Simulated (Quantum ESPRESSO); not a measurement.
System: GdSi2, space group P6/mmm.

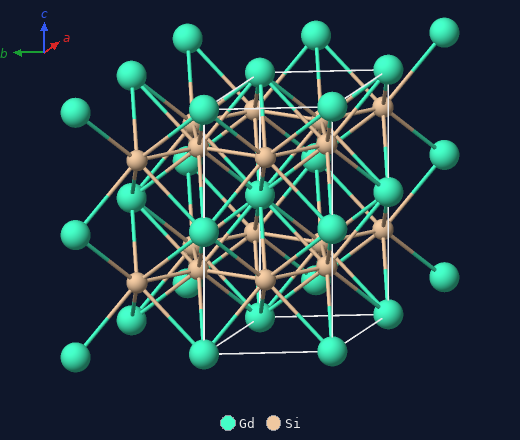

The structure (gadolinium teal, silicon light orange). 2×2×1 cells are drawn. Some periodic images of atoms are drawn too.

```cif
data_structure
_symmetry_space_group_name_H-M 'P 1'
_symmetry_Int_Tables_number 1
_cell_length_a 4.0593
_cell_length_b 4.0593
_cell_length_c 8.1430
_cell_angle_alpha 90.000
_cell_angle_beta 90.000
_cell_angle_gamma 120.000
_cell_volume 116.20
loop_
_atom_site_label
_atom_site_type_symbol
_atom_site_fract_x
_atom_site_fract_y
_atom_site_fract_z
_atom_site_occupancy
Gd1 Gd 0.00000 0.00000 0.00000 1
Gd2 Gd 0.00000 0.00000 0.50000 1
Si3 Si 0.66667 0.33333 0.25000 1
Si4 Si 0.66667 0.33333 0.75000 1
Si5 Si 0.33333 0.66667 0.25000 1
Si6 Si 0.33333 0.66667 0.75000 1
```

Method: PBE; plane waves with SSSP 1.3 efficiency PBE potentials, no spin-orbit coupling, projections on orthogonalised atomic orbitals (Quantum ESPRESSO 7.5). Run with SSSP 1.3 efficiency PBE, cutoff 680.28 eV, 8×8×4 k-mesh, 40 bands, fermi-dirac occupations, smearing width 0.136 eV, collinear spin, SCF threshold 1.20e-8, starting moments 7 -7 0 0 0 0 μB. Known weakness: open f shell state may not be lowest. This is the lowest of 5 collinear or spinless starts, no proof of the ground state. Without a U the 4f states are treated as itinerant, which they seldom are.

Question: Give the Loewdin spin moment at this level of theory.

By Hund's rule a half-filled 4f shell holds seven parallel spins, so Gd carries about 7 μB. Symmetry leaves 2 kinds of site among the 6 atoms, and equivalent atoms carry values of equal size. Of the Loewdin spin moment by atom, the largest in size is 7.01 μB, on Gd1.

Loewdin spin moment by atom:

```
atom  Loewdin spin moment (μB)
 Gd1                      7.01
 Gd2                     -7.01
 Si3                      0.00
 Si4                      0.00
 Si5                      0.00
 Si6                      0.00
```

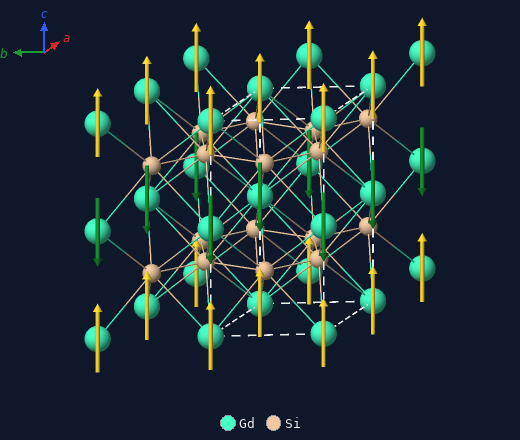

Loewdin spin moment as arrows, the longest 7.01 μB. Up and down stand for the sign. Arrows give size and sign along the axis of quantisation, drawn up and down the page. The two directions have two colours. 2×2×1 cells are drawn.

Wall times in the study that this comes from, which may hold more runs than are used here (GdSi2, cutoff 680.3 eV), all on 4 MPI ranks of Intel Xeon 6975P-C (Granite Rapids), shared host:

| program | run | level | atoms | k-mesh | runs | wall time |
| --- | --- | --- | --- | --- | --- | --- |
| Quantum ESPRESSO's pw.x | SCF | PBE, spin-polarised | 3 | 8×8×8 | 1 | 57 s |
| Quantum ESPRESSO's pw.x | SCF | PBE, spin-polarised | 6 | 8×8×4 | 2 | 3 to 4.1 min each |
| Quantum ESPRESSO's pw.x | SCF | PBE, spin-polarised | 6 | 8×4×8 | 2 | 5 to 5.2 min each |
| Quantum ESPRESSO's pw.x | SCF | PBE | 3 | 8×8×8 | 1 | 45 s |
| Quantum ESPRESSO's projwfc.x | projections | PBE, spin-polarised | 6 | 8×8×4 | 1 | 6.3 s |

Each time is that of one step. Some steps read the files of earlier runs, which need not all be listed here.

[Logs and program files are shortened in this print: banners, set-up blocks, solver, clock and traceback lines can be left out without a mark of their own.]

[Logs are printed without paths, hosts, clocks, repeated set-up lines and the standing remarks that a program may print on its own settings, such as how far it seeks lower states.]

[Hosts, paths, dates, database ids (printed as entryN), source tags and the programs' standing remarks are cut or masked in the printed files.]

[Where a cell is said to come from a database of computed structures, the database is the Materials Project.]
